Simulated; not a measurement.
# WC: density of states, PBE, r²SCAN and PBEsol

Qusongite (WC), hexagonal, space group P6̄m2 (No. 187), with a = 2.907 Å and c = 2.837 Å. The same cell was run with PBE, r²SCAN and PBEsol. Each set counts from its own Fermi level. Curves are smoothed (Gaussian, σ = 0.1 eV).

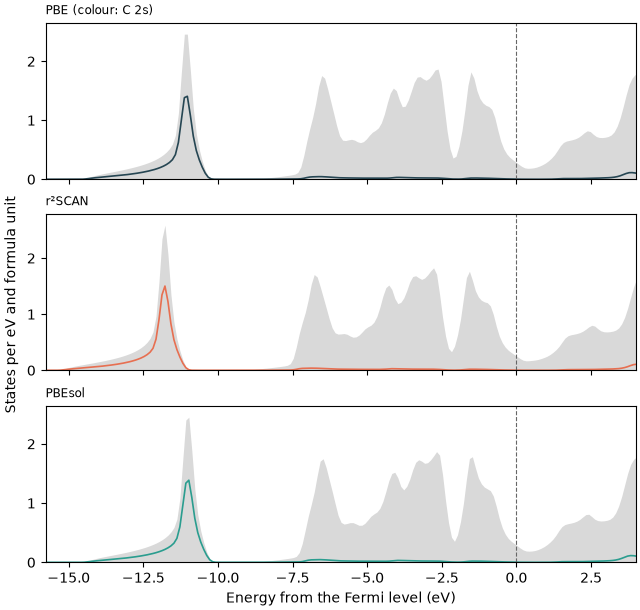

Means are taken over the group of filled bands that holds most of a shell.

| level | states at the Fermi level (per eV and formula unit) | mean energy of filled C 2s (eV) | mean energy of filled C 2p (eV) | mean energy of filled W 5d (eV) |
| --- | --- | --- | --- | --- |
| PBE | 0.28 | −11.41 | −3.95 | −3.32 |
| r²SCAN | 0.26 | −12.14 | −4.12 | −3.47 |
| PBEsol | 0.29 | −11.35 | −3.95 | −3.33 |

Counted from the Fermi level, the filled C 2s states lie at −11.35 eV on average with PBEsol and at −12.14 eV with r²SCAN.

Spin–orbit coupling is left out; with W it would split and shift some states.

Values given without a source come from calculations.

Measured cost of the runs behind these results (SCF, bands and DOS, WC, 2 atoms, k-mesh 18×18×14, dense mesh 24×24×22), all on 2 threads of Arm Neoverse V2, shared host:

| level | cutoff | wall time |
| --- | --- | --- |
| PBE | 420 eV | 12 s |
| r2SCAN | 500 eV | 23 s |
| PBEsol | 420 eV | 12 s |
